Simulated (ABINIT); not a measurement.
## Quasiparticle gap of KI (Pm-3m) in ABINIT

How does a plane-wave GW calculation on KI (Pm-3m) run from the first input to the gap?

Program: ABINIT 10.8.3. Level of theory: LDA and many-body steps on it, plane waves. Results are calculated unless marked as measured.

### 1. Set-up

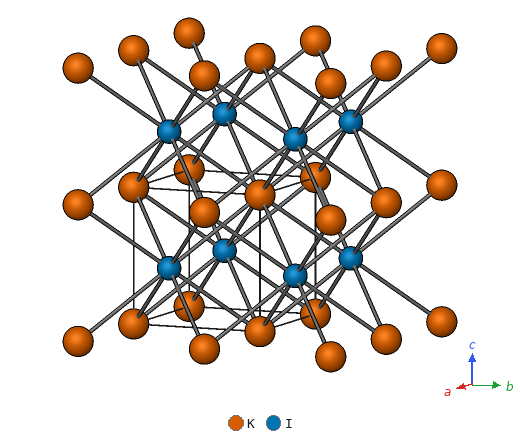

Start, viewed slightly off an axis; potassium orange, iodine blue. 2×2×2 cells are drawn. Some periodic images of atoms are drawn too.

Coordinates:

```cif
data_structure
_symmetry_space_group_name_H-M 'P 1'
_symmetry_Int_Tables_number 1
_cell_length_a 4.2912
_cell_length_b 4.2912
_cell_length_c 4.2912
_cell_angle_alpha 90.000
_cell_angle_beta 90.000
_cell_angle_gamma 90.000
_cell_volume 79.02
loop_
_atom_site_label
_atom_site_type_symbol
_atom_site_fract_x
_atom_site_fract_y
_atom_site_fract_z
_atom_site_occupancy
K1 K 0.00000 0.00000 0.00000 1
I2 I 0.50000 0.50000 0.50000 1
```

The cell and positions are those that the Materials Project relaxed with its own functionals (PBE, PBE+U or r2SCAN), kept fixed. This is not the form that KI usually takes at ambient conditions. Spin-orbit coupling is left out unless a step names it.

### 2. Ground state

This step: ABINIT 10.8.3; DFT, LDA, plane waves, norm-conserving pseudopotentials.

The ground-state density comes first.

File run.abi:

```
acell 3*1.0 Angstrom
rprim 
  4.291196660000 0.000000000000 0.000000000000
  0.000000000000 4.291196660000 0.000000000000
  0.000000000000 0.000000000000 4.291196660000
ntypat 2
znucl 19 53
natom 2
typat 1 2
xred 
  0.000000000000 0.000000000000 0.000000000000
  0.500000000000 0.500000000000 0.500000000000
pp_dirpath "pseudos"
pseudos "K.upf, I.upf"
ecut 32
ngkpt 6 6 6
nshiftk 1
shiftk 0 0 0
kptopt 1
chksymbreak 0
nband 13
occopt 1
tolvrs 1e-10
nstep 60
prtwf 0
optforces 0
optstress 0
indata_prefix "in"
outdata_prefix "out"
tmpdata_prefix "tmp"
```

Started as:

```sh
OMP_NUM_THREADS=1 mpirun -n 4 abinit run.abi > log
```

Numbers of over 12 decimals in the logs are rounded to 6 here.

The program printed:

```text
.Version 10.8.3 of ABINIT. v10.8.2 released Aug 2026.

 Symmetries : space group Pm -3 m (#221); Bravais cP (primitive cubic)
================================================================================
 Values of the parameters that define the memory need of the present run
     intxc =       0    ionmov =       0      iscf =       7    lmnmax =       6
     lnmax =       6     mgfft =      45  mpssoang =       3    mqgrid =    3001
     natom =       2  nloc_mem =       1    nspden =       1   nspinor =       1
    nsppol =       1      nsym =      48    n1xccc =    2501    ntypat =       2
    occopt =       1   xclevel =       1
-    mband =          13        mffmem =           1         mkmem =           5
       mpw =        4633          nfft =       91125          nkpt =          20
================================================================================
  Rough estimation (10% accuracy) of disk space for files :
================================================================================

--------------------------------------------------------------------------------
------------- Echo of variables that govern the present computation ------------
--------------------------------------------------------------------------------
 -outvars: echo values of preprocessed input variables --------
            acell      1.8897261259E+00  1.8897261259E+00  1.8897261259E+00 Bohr

      chksymbreak           0
             ecut      3.20000000E+01 Hartree
-          fftalg         312

              ixc       -1012
              kpt      0.00000000E+00  0.00000000E+00  0.00000000E+00
                       1.66666667E-01  0.00000000E+00  0.00000000E+00
                       3.33333333E-01  0.00000000E+00  0.00000000E+00
                       5.00000000E-01  0.00000000E+00  0.00000000E+00
                       1.66666667E-01  1.66666667E-01  0.00000000E+00
                       3.33333333E-01  1.66666667E-01  0.00000000E+00
                       5.00000000E-01  1.66666667E-01  0.00000000E+00
                       3.33333333E-01  3.33333333E-01  0.00000000E+00
                       5.00000000E-01  3.33333333E-01  0.00000000E+00
   [... 9 further rows ...]
                       5.00000000E-01  5.00000000E-01  3.33333333E-01
                       5.00000000E-01  5.00000000E-01  5.00000000E-01
         kptrlatt        6    0    0      0    6    0      0    0    6
          kptrlen      4.86551186E+01
P           mkmem           5
            natom           2
            nband          13
            ngfft          45      45      45
             nkpt          20
            nstep          60
             nsym          48
           ntypat           2
              occ      2.000000  2.000000  2.000000  2.000000  2.000000  2.000000
                       2.000000  2.000000  0.000000  0.000000  0.000000  0.000000
                       0.000000
        optforces           0
        optstress           0
            prtwf           0
            rprim      4.2911966600E+00  0.0000000000E+00  0.0000000000E+00
[...]
spgroup         221

           tolvrs      1.00000000E-10

             xred      0.0000000000E+00  0.0000000000E+00  0.0000000000E+00
[...]
znucl       19.00000   53.00000

================================================================================

 chkinp: Checking input parameters for consistency.

================================================================================
== DATASET  1 ==================================================================
-   mpi_nproc: 4, omp_nthreads: 1 (-1 if OMP is not activated)

--- !DatasetInfo
iteration_state: {dtset: 1, }
dimensions: {natom: 2, nkpt: 20, mband: 13, nsppol: 1, nspinor: 1, nspden: 1, mpw: 4633, }
cutoff_energies: {ecut:  32.0, pawecutdg:  -1.0, }
electrons: {nelect:   1.60000000E+01, charge:   0.00000000E+00, occopt:   1.00000000E+00, tsmear:   1.00000000E-02, }

 Real(R)+Recip(G) space primitive vectors, cartesian coordinates (Bohr,Bohr^-1):
 R(1)=  8.1091864  0.0000000  0.0000000  G(1)=  0.1233169  0.0000000  0.0000000
 R(2)=  0.0000000  8.1091864  0.0000000  G(2)=  0.0000000  0.1233169  0.0000000
 R(3)=  0.0000000  0.0000000  8.1091864  G(3)=  0.0000000  0.0000000  0.1233169
 Unit cell volume ucvol=  5.3325122E+02 bohr^3
 Angles (23,13,12)=  9.00000000E+01  9.00000000E+01  9.00000000E+01 degrees

 getcut: wavevector=  0.0000  0.0000  0.0000  ngfft=  45  45  45
         ecut(hartree)=     32.000   => boxcut(ratio)=   2.13076

--- Pseudopotential description ------------------------------------------------
- K Generated using ONCVPSP code by D. R. Hamann
- 19.00000   9.00000  180309                  znucl, zion, pspdat
12 -1012 2 -1 2170                            pspcod,pspxc,lmax,lloc,mmax
     nproj     2     2     2
  pspatm : epsatm=    8.21740868
         --- l  ekb(1:nproj) -->
[...]
pspatm: atomic psp has been read  and splines computed

- I Generated using ONCVPSP code by D. R. Hamann
- 53.00000   7.00000  180309                  znucl, zion, pspdat
12 -1012 2 -1 1182                            pspcod,pspxc,lmax,lloc,mmax
     nproj     2     2     2
  pspatm : epsatm=   17.18700033
         --- l  ekb(1:nproj) -->
[...]
2    4.094654    0.714134
 pspatm: atomic psp has been read  and splines computed

   4.06470544E+02                                ecore*ucvol(ha*bohr**3)
--------------------------------------------------------------------------------

_setup2: Arith. and geom. avg. npw (full set) are    4611.162    4611.150

================================================================================

--- !BeginCycle
iteration_state: {dtset: 1, }
solver: {iscf: 7, nstep: 60, nline: 4, wfoptalg: 0, }
tolerances: {tolvrs: 1.00E-10, }

     iter   Etot(hartree)      deltaE(h)  residm     vres2
 ETOT  1  -43.024392474786    -4.302E+01 2.953E-02 4.489E+01
 ETOT  2  -43.040576178116    -1.618E-02 6.782E-03 2.387E+00
 ETOT  3  -43.040683399654    -1.072E-04 2.536E-03 1.878E-01
 ETOT  4  -43.040690849168    -7.450E-06 9.200E-04 1.192E-02
 ETOT  5  -43.040691505800    -6.566E-07 1.077E-03 2.637E-04
 ETOT  6  -43.040691536720    -3.092E-08 3.488E-04 3.639E-06
 ETOT  7  -43.040691536910    -1.908E-10 5.752E-04 5.497E-08
 ETOT  8  -43.040691536916    -6.082E-12 2.284E-04 2.014E-09
 ETOT  9  -43.040691536917    -9.805E-13 4.090E-04 5.708E-11

 At SCF step    9       vres2   =  5.71E-11 < tolvrs=  1.00E-10 =>converged.

--- !ResultsGS
iteration_state: {dtset: 1, }
comment   : Summary of ground state results
lattice_vectors:
- [  8.1091864,   0.0000000,   0.0000000, ]
- [  0.0000000,   8.1091864,   0.0000000, ]
- [  0.0000000,   0.0000000,   8.1091864, ]
lattice_lengths: [   8.10919,    8.10919,    8.10919, ]
lattice_angles: [ 90.000,  90.000,  90.000, ] # degrees, (23, 13, 12)
lattice_volume:   5.3325122E+02
convergence: {deltae: -9.805E-13, res2:  5.708E-11, residm:  4.090E-04, diffor:  0.000E+00, }
etotal    :  -4.30406915E+01
entropy   :   0.00000000E+00
fermie    :   4.82484516E-02
cartesian_stress_tensor: null
pressure_GPa: null
xred      :
- [  0.0000E+00,   0.0000E+00,   0.0000E+00,  K]
- [  5.0000E-01,   5.0000E-01,   5.0000E-01,  I]
cartesian_forces: null
force_length_stats: {min: null, max: null, mean: null, }

 Integrated electronic density in atomic spheres:
 ------------------------------------------------
 Atom  Sphere_radius  Integrated_density
    1        2.00000          6.90475493
    2        2.00000          2.94560272
================================================================================

 ----iterations are completed or convergence reached----

 Mean square residual over all n,k,spin=   53.228E-07; max=  40.904E-05
 reduced coordinates (array xred) for    2 atoms
       0.000000000000      0.000000000000      0.000000000000
       0.500000000000      0.500000000000      0.500000000000
 rms dE/dt=  0.0000E+00; max dE/dt=  0.0000E+00; dE/dt below (all hartree)
    1       0.000000000000      0.000000000000      0.000000000000
    2       0.000000000000      0.000000000000      0.000000000000

 cartesian coordinates (angstrom) at end:
    1      0.000000     0.000000     0.000000
    2      2.145598     2.145598     2.145598
 length scales=  1.889726125908  1.889726125908  1.889726125908 bohr
              =  1.000000000000  1.000000000000  1.000000000000 angstroms
 prteigrs : about to open file out_EIG
 Fermi (or HOMO) energy (hartree) =   0.04825   Average Vxc (hartree)=  -0.30093
 Eigenvalues (hartree) for nkpt=  20  k points:
 kpt#   1, nband= 13, wtk=  0.00463, kpt=  0.0000  0.0000  0.0000 (reduced coord)
  -1.01904   -0.41802   -0.41802   -0.41802   -0.36608    0.03471    0.03471    0.03471
   0.15790    0.21593    0.21593    0.35111    0.35111
 prteigrs : prtvol=0 or 1, do not print more k-points.

--- !EnergyTerms
iteration_state     : {dtset: 1, }
comment             : Components of total free energy in Hartree
kinetic             :  1.34097674024353E+01
hartree             :  8.49133841721117E+00
xc                  : -1.02034606461527E+01
Ewald energy        : -2.89728573910438E+01
psp_core            :  7.62249630349813E-01
local_psp           : -3.28389871926396E+01
non_local_psp       :  6.31125824292236E+00
total_energy        : -4.30406915369174E+01
total_energy_eV     : -1.17119688170519E+03
band_energy         : -5.22618761121247E+00

== END DATASET(S) ==============================================================
================================================================================

 -outvars: echo values of variables after computation  --------
           etotal     -4.3040691537E+01
            nband          13
             nkpt          20
          spgroup         221
 [... the other variables as echoed above ...]

 Calculation completed.
```

The job ended after 9.8 s (4 MPI ranks of Arm Neoverse V2, shared host; peak memory 0.32 GiB).

This step gave:

```yaml
total_energy: -1171.1969 eV
gap: 2.984 eV
k_of_the_valence_top: 0.5, 0.5, 0
k_of_the_conduction_bottom: 0, 0, 0
least_direct_gap: 3.352 eV
```

The gap is indirect, with the least direct gap 0.37 eV higher.

### 3. Bands along the symmetry lines

The cheap functional maps the bands first; the places of the edges decide which points the dearer methods must see.

File run.abi:

```
acell 3*1.0 Angstrom
rprim 
  4.291196660000 0.000000000000 0.000000000000
  0.000000000000 4.291196660000 0.000000000000
  0.000000000000 0.000000000000 4.291196660000
ntypat 2
znucl 19 53
natom 2
typat 1 2
xred 
  0.000000000000 0.000000000000 0.000000000000
  0.500000000000 0.500000000000 0.500000000000
pp_dirpath "pseudos"
pseudos "K.upf, I.upf"
ecut 32
iscf -2
irdden 1
kptopt 0
nkpt 50
kpt 
  0.00000000 0.00000000 0.00000000
  0.00000000 0.06250000 0.00000000
  0.00000000 0.12500000 0.00000000
  0.00000000 0.18750000 0.00000000
  0.00000000 0.25000000 0.00000000
  0.00000000 0.31250000 0.00000000
  0.00000000 0.37500000 0.00000000
  0.00000000 0.43750000 0.00000000
  0.00000000 0.50000000 0.00000000
  0.06250000 0.50000000 0.00000000
  0.12500000 0.50000000 0.00000000
  0.18750000 0.50000000 0.00000000
  0.25000000 0.50000000 0.00000000
  0.31250000 0.50000000 0.00000000
  0.37500000 0.50000000 0.00000000
  0.43750000 0.50000000 0.00000000
  0.50000000 0.50000000 0.00000000
  0.43750000 0.43750000 0.00000000
  0.37500000 0.37500000 0.00000000
  0.31250000 0.31250000 0.00000000
  0.25000000 0.25000000 0.00000000
  0.18750000 0.18750000 0.00000000
  0.12500000 0.12500000 0.00000000
  0.06250000 0.06250000 0.00000000
  0.00000000 0.00000000 0.00000000
  0.06250000 0.06250000 0.06250000
  0.12500000 0.12500000 0.12500000
  0.18750000 0.18750000 0.18750000
  0.25000000 0.25000000 0.25000000
  0.31250000 0.31250000 0.31250000
  0.37500000 0.37500000 0.37500000
  0.43750000 0.43750000 0.43750000
  0.50000000 0.50000000 0.50000000
  0.43750000 0.50000000 0.43750000
  0.37500000 0.50000000 0.37500000
  0.31250000 0.50000000 0.31250000
  0.25000000 0.50000000 0.25000000
  0.18750000 0.50000000 0.18750000
  0.12500000 0.50000000 0.12500000
  0.06250000 0.50000000 0.06250000
  0.00000000 0.50000000 0.00000000
  0.50000000 0.50000000 0.50000000
  0.50000000 0.50000000 0.43750000
  0.50000000 0.50000000 0.37500000
  0.50000000 0.50000000 0.31250000
  0.50000000 0.50000000 0.25000000
  0.50000000 0.50000000 0.18750000
  0.50000000 0.50000000 0.12500000
  0.50000000 0.50000000 0.06250000
  0.50000000 0.50000000 0.00000000
istwfk *1
nband 15
nbdbuf 2
tolwfr 1e-08
nstep 40
prtwf 0
prtvol 0
indata_prefix "in"
outdata_prefix "out"
tmpdata_prefix "tmp"
```

The program printed:

```text
.Version 10.8.3 of ABINIT. v10.8.2 released Aug 2026.

 Symmetries : space group Pm -3 m (#221); Bravais cP (primitive cubic)
[... echo of the input left out ...]
== DATASET  1 ==================================================================
-   mpi_nproc: 4, omp_nthreads: 1 (-1 if OMP is not activated)

--- !DatasetInfo
iteration_state: {dtset: 1, }
dimensions: {natom: 2, nkpt: 50, mband: 15, nsppol: 1, nspinor: 1, nspden: 1, mpw: 4656, }
cutoff_energies: {ecut:  32.0, pawecutdg:  -1.0, }
electrons: {nelect:   1.60000000E+01, charge:   0.00000000E+00, occopt:   1.00000000E+00, tsmear:   1.00000000E-02, }

 Real(R)+Recip(G) space primitive vectors, cartesian coordinates (Bohr,Bohr^-1):
 R(1)=  8.1091864  0.0000000  0.0000000  G(1)=  0.1233169  0.0000000  0.0000000
 R(2)=  0.0000000  8.1091864  0.0000000  G(2)=  0.0000000  0.1233169  0.0000000
 R(3)=  0.0000000  0.0000000  8.1091864  G(3)=  0.0000000  0.0000000  0.1233169
 Unit cell volume ucvol=  5.3325122E+02 bohr^3
 Angles (23,13,12)=  9.00000000E+01  9.00000000E+01  9.00000000E+01 degrees

 getcut: wavevector=  0.0000  0.0000  0.0000  ngfft=  45  45  45
         ecut(hartree)=     32.000   => boxcut(ratio)=   2.13076

--- Pseudopotential description ------------------------------------------------
- K Generated using ONCVPSP code by D. R. Hamann
- 19.00000   9.00000  180309                  znucl, zion, pspdat
12 -1012 2 -1 2170                            pspcod,pspxc,lmax,lloc,mmax
     nproj     2     2     2
  pspatm : epsatm=    8.21740868
         --- l  ekb(1:nproj) -->
             0   10.940065    0.829722
             1    4.437415    0.568178
             2   -3.386874   -1.066382
 pspatm: atomic psp has been read  and splines computed

- I Generated using ONCVPSP code by D. R. Hamann
- 53.00000   7.00000  180309                  znucl, zion, pspdat
12 -1012 2 -1 1182                            pspcod,pspxc,lmax,lloc,mmax
     nproj     2     2     2
  pspatm : epsatm=   17.18700033
         --- l  ekb(1:nproj) -->
[...]
pspatm: atomic psp has been read  and splines computed

--------------------------------------------------------------------------------

================================================================================
 prteigrs : about to open file out_EIG
 Non-SCF case, kpt    1 (  0.00000  0.00000  0.00000), residuals and eigenvalues=
  4.37E-09  2.14E-09  7.19E-09  7.44E-09  6.13E-09  1.62E-09  2.78E-09  5.74E-09
  8.05E-09  3.23E-09  9.72E-09  5.32E-09  6.50E-09  3.13E-06  1.84E-06
 -1.0190E+00 -4.1802E-01 -4.1802E-01 -4.1802E-01 -3.6608E-01  3.4709E-02
  3.4709E-02  3.4709E-02  1.5790E-01  2.1593E-01  2.1593E-01  3.5111E-01
[...]
Non-SCF case, kpt    2 (  0.00000  0.06250  0.00000), residuals and eigenvalues=
  7.67E-09  7.31E-09  1.35E-09  5.93E-09  8.60E-09  5.54E-09  2.52E-09  6.59E-09
[...]
5.21E-09  5.08E-09  2.08E-09  4.82E-09  7.72E-09  4.77E-09  2.18E-09  6.49E-09
  2.93E-09  4.45E-09  4.59E-09  5.34E-09  5.20E-09  9.81E-09  2.77E-06
[...]
Non-SCF case, kpt   49 (  0.50000  0.50000  0.06250), residuals and eigenvalues=
[...]
Non-SCF case, kpt   50 (  0.50000  0.50000  0.00000), residuals and eigenvalues=
[...]
-1.0187E+00 -4.2133E-01 -4.2133E-01 -4.1722E-01 -3.5344E-01 -1.5753E-02
 -1.5753E-02  4.8248E-02  1.8285E-01  2.5003E-01  2.9248E-01  2.9248E-01
[...]
--- !ResultsGS
iteration_state: {dtset: 1, }
comment   : Summary of ground state results
lattice_vectors:
- [  8.1091864,   0.0000000,   0.0000000, ]
- [  0.0000000,   8.1091864,   0.0000000, ]
- [  0.0000000,   0.0000000,   8.1091864, ]
lattice_lengths: [   8.10919,    8.10919,    8.10919, ]
lattice_angles: [ 90.000,  90.000,  90.000, ] # degrees, (23, 13, 12)
lattice_volume:   5.3325122E+02
convergence: {deltae:  0.000E+00, res2:  0.000E+00, residm:  9.972E-09, diffor:  0.000E+00, }
etotal    :  -4.30406915E+01
entropy   :   0.00000000E+00
fermie    :   4.82484516E-02
cartesian_stress_tensor: null
pressure_GPa: null
xred      :
- [  0.0000E+00,   0.0000E+00,   0.0000E+00,  K]
- [  5.0000E-01,   5.0000E-01,   5.0000E-01,  I]
cartesian_forces: null
force_length_stats: {min: null, max: null, mean: null, }

 Integrated electronic density in atomic spheres:
 ------------------------------------------------
 Atom  Sphere_radius  Integrated_density
[...]
================================================================================

 ----iterations are completed or convergence reached----

 Mean square residual over all n,k,spin=   64.664E-10; max=  99.720E-10
 reduced coordinates (array xred) for    2 atoms
       0.000000000000      0.000000000000      0.000000000000
       0.500000000000      0.500000000000      0.500000000000

 cartesian coordinates (angstrom) at end:
    1      0.000000     0.000000     0.000000
    2      2.145598     2.145598     2.145598
 length scales=  1.889726125908  1.889726125908  1.889726125908 bohr
              =  1.000000000000  1.000000000000  1.000000000000 angstroms
 prteigrs : about to open file out_EIG
 Eigenvalues (hartree) for nkpt=  50  k points:
 kpt#   1, nband= 15, wtk=  1.00000, kpt=  0.0000  0.0000  0.0000 (reduced coord)
[...]
kpt#   2, nband= 15, wtk=  1.00000, kpt=  0.0000  0.0625  0.0000 (reduced coord)
[...]
kpt#   3, nband= 15, wtk=  1.00000, kpt=  0.0000  0.1250  0.0000 (reduced coord)
[...]
kpt#  49, nband= 15, wtk=  1.00000, kpt=  0.5000  0.5000  0.0625 (reduced coord)
  -1.01867   -0.42130   -0.42130   -0.41735   -0.35321   -0.01568   -0.01568    0.04493
   0.18456    0.25535    0.28992    0.28992    0.37084    0.37084    0.38716
 kpt#  50, nband= 15, wtk=  1.00000, kpt=  0.5000  0.5000  0.0000 (reduced coord)
  -1.01868   -0.42133   -0.42133   -0.41722   -0.35344   -0.01575   -0.01575    0.04825
   0.18285    0.25003    0.29248    0.29248    0.37018    0.37020    0.38664

== END DATASET(S) ==============================================================
================================================================================

 -outvars: echo values of variables after computation  --------
            nband          15
             nkpt          50
          spgroup         221
 [... the other variables as echoed above ...]

 Calculation completed.
```

Elapsed: 19 s, on 4 MPI ranks; peak memory 0.31 GiB.

Numbers from this step:

```yaml
gap: 2.984 eV
k_of_the_valence_top: 0.5, 0.5, 0
k_of_the_conduction_bottom: 0, 0, 0
least_direct_gap: 3.352 eV
```

The gap is 2.984 eV, as in the run before at this level.

Electronic bands along the path, in eV, zero at the top of the highest filled band; v1 is the highest filled band, c1 the lowest empty one:

```tsv
point	v4	v3	v2	v1	c1	c2	c3	c4
Γ	-11.27	-0.37	-0.37	-0.37	2.98	4.56	4.56	8.24
X	-10.95	-2.36	-0.30	-0.30	5.21	5.95	6.77	6.96
M	-10.93	-1.74	-1.74	0.00	3.66	5.49	6.65	6.65
Γ	-11.27	-0.37	-0.37	-0.37	2.98	4.56	4.56	8.24
R	-10.76	-1.69	-1.69	-1.69	5.42	5.42	5.42	8.64
X	-10.95	-2.36	-0.30	-0.30	5.21	5.95	6.77	6.96
jump to R	-10.76	-1.69	-1.69	-1.69	5.42	5.42	5.42	8.64
M	-10.93	-1.74	-1.74	0.00	3.66	5.49	6.65	6.65
```

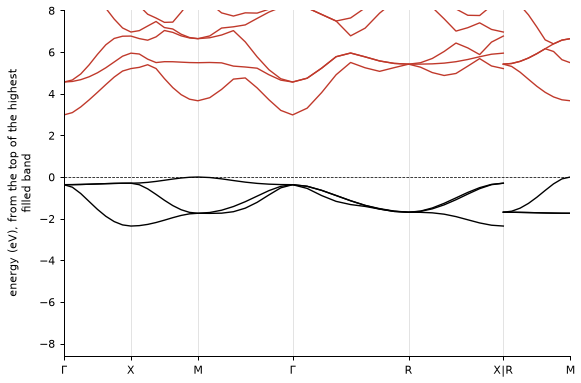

Electronic bands along the path; lines of filled and empty bands in two colours.

(Part 1 of 2 ends here.)

[Paths, hosts, dates, memory and timing lines, banners, echoed tables and standing remarks are left out of the program output.]

[Logs are printed without paths, hosts, clocks, repeated set-up lines and the standing remarks that a program may print on its own settings, such as how far it seeks lower states.]

[Runs of the session that timed out or met a known fault of the program may be left out.]

[Hosts, paths, dates, database ids (printed as entryN), source tags and the programs' standing remarks are cut or masked in the printed files.]

[G0W0 gaps are taken among the corrected bands and points alone; a level outside them can change the order at an edge.]

[Where the unnamed code stands beside ABINIT at settings called matched, ABINIT's density can come from a denser mesh and the files from another edition; pairs whose starting gaps differed by over 0.03 eV were left out, so agreement reads better than it is.]
